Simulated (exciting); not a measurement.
# The F K edge of RbAsF₆ from the Bethe–Salpeter equation

RbAsF₆, trigonal, space group R3̄ (No. 148), with a = 7.435 Å and c = 7.428 Å. The F K edge comes from the Bethe–Salpeter equation on LDA bands in exciting, an all-electron program, with 45 empty bands on 3 × 3 × 3 k-points and a Lorentzian half width of 0.45 eV. The curves differ in how much of the interaction between the excited electron and the core hole they keep.

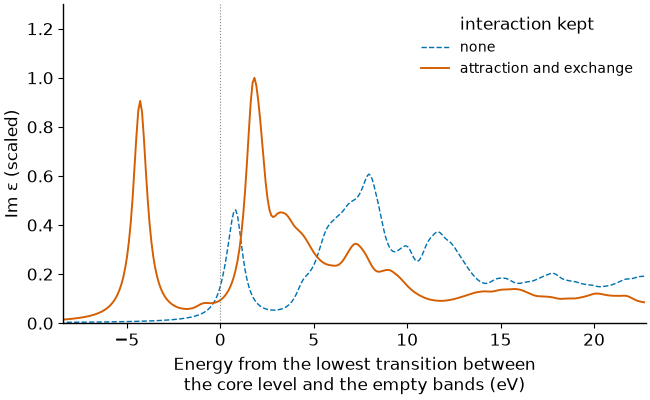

In the range drawn the curve without any interaction is highest at 8.0 eV, the one with the full interaction at 1.8 eV. Of the absorption drawn, the part below 3 eV rises from 13 to 45 %: the attraction between the electron and the hole moves weight down. The maximum at −4.3 eV lies under the onset: there the electron is bound to the core hole. On 27 k-points such energies aren't converged. With 27 k-points the small features at higher energy aren't all real. The computed onset is no measured edge energy, so only energy differences are shown. Whether RbAsF₆ takes this structure at room conditions isn't tested here.

Wall times in the study that this comes from, which may hold more runs than are used here (exciting, LDA, LAPW, RbAsF6, 8 atoms, k-mesh 3×3×3), on shared hosts:

| run | empty bands | hardware | runs | wall time |
| --- | --- | --- | --- | --- |
| SCF | – | 4 MPI ranks of Intel Xeon at 2.70GHz | 2 | 3.2 to 6.6 min each |
| core-level BSE | 45 | 4 MPI ranks of Intel Xeon at 2.70GHz | 1 | 32 min |
| independent-particle core spectrum, from stored matrix elements | 45 | 4 threads of Intel Xeon at 2.70GHz | 1 | 4.5 s |

Each time is that of one step. Some steps read the files of earlier runs, which need not all be listed here.
